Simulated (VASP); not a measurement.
# Counting the atoms in a cell of YRu₂Si₂

YRu₂Si₂ in the tetragonal space group I4/mmm, with a = 4.138 Å and c = 9.502 Å. The picture shows the structure after relaxing cell and atoms with PBEsol in VASP.

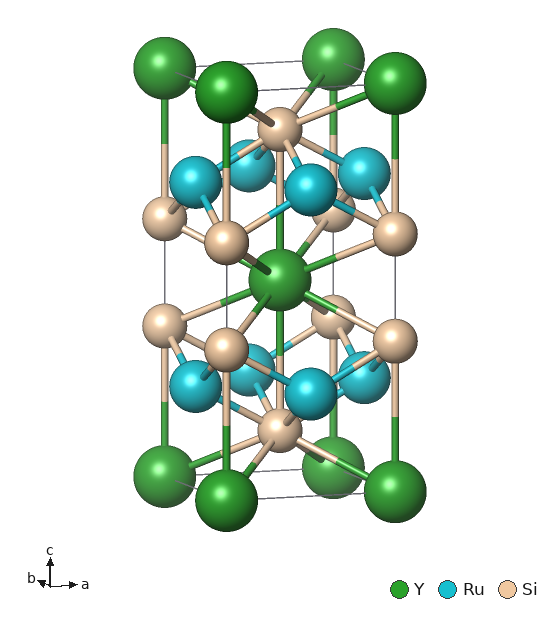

An atom on a face belongs half to this cell, one on an edge a quarter and one at a corner an eighth, since the neighbouring cells share it. That gives:

| element | place | drawn | share of each | atoms |
| --- | --- | --- | --- | --- |
| Y | at a corner | 8 | 1/8 | 1 |
| Y | inside | 1 | 1 | 1 |
| Ru | on a face | 8 | 1/2 | 4 |
| Si | on an edge | 8 | 1/4 | 2 |
| Si | inside | 2 | 1 | 2 |

So the cell holds 2 Y, 4 Ru and 4 Si, which is two formula units of YRu₂Si₂.

Its volume is 162.67 Å³ and the atoms in it weigh 694.43 u, so the density is 694.43 × 1.6605 / 162.67 = 7.09 g/cm³.

Cost of the run (VASP, cell relaxation, PBEsol, YSi2Ru2, 5 atoms, k-mesh 10×10×10, cutoff 450 eV): 11 min of wall time on 4 MPI ranks of AMD EPYC 7R43 (Zen 3), shared host.
